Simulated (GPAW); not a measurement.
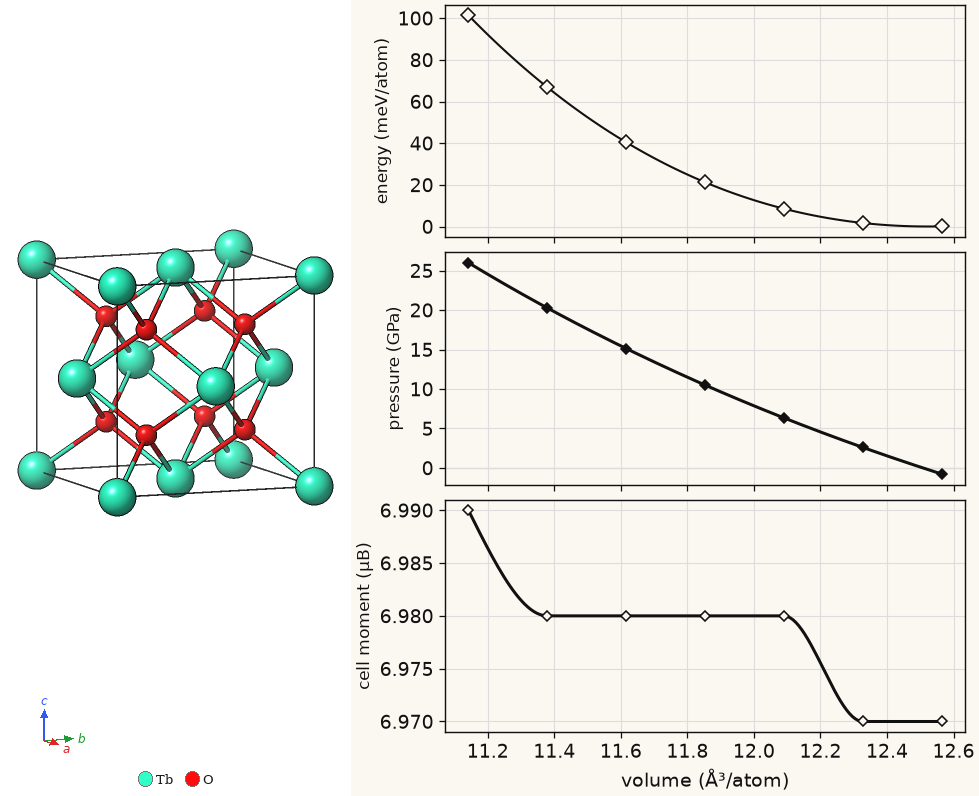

The plot gives the computed energy, pressure and cell moment against volume for TbO₂, space group Fm-3m (No. 225). The conventional cell is drawn beside the plot.

Cell as given: a = 3.691 Å, b = 3.691 Å, c = 3.691 Å, α = 60.00°, β = 60.00°, γ = 60.00°; 3 atoms.

Method: PAW DFT in plane waves, on a grid or in atomic orbitals, collinear spins; energies at scaled volumes of the given cell, shape and fractions fixed, counted from the fit's minimum, third-order Birch-Murnaghan fit (GPAW 26.7.0). Level: PBE with D3(BJ), collinear spin.

k mesh 6×6×6; occupations Fermi–Dirac; smearing width 0.05 eV; potentials GPAW PAW data sets (gpaw data 1.2.1); wave cutoff 800 eV; program settings basis pw.

### What equilibrium volume and bulk modulus follow from the curve?

A third-order Birch–Murnaghan fit gives V0 = 12.52 Å³/atom, B0 = 171 GPa and B′ = 4.6.

### How does the pressure vary with volume?

It falls from 26.00 GPa at volume 11.14 Å³/atom to −0.77 GPa at 12.56 Å³/atom, and changes sign near 12.51 Å³/atom.

### How does the cell moment vary with volume?

It falls from 6.99 μB at volume 11.14 Å³/atom to 6.97 μB at 12.56 Å³/atom.

Limits of the calculation: compensation charges of f shells cut short; the fit and the printed pressures don't fully agree, or the minimum lies near the end of the range; may lie on a higher state.

The PBE+D3(BJ) equation of state behind this (3 atoms in its input) took 6.1 min on one thread of Arm Neoverse V2. The host was shared with other jobs, which can slow a run.
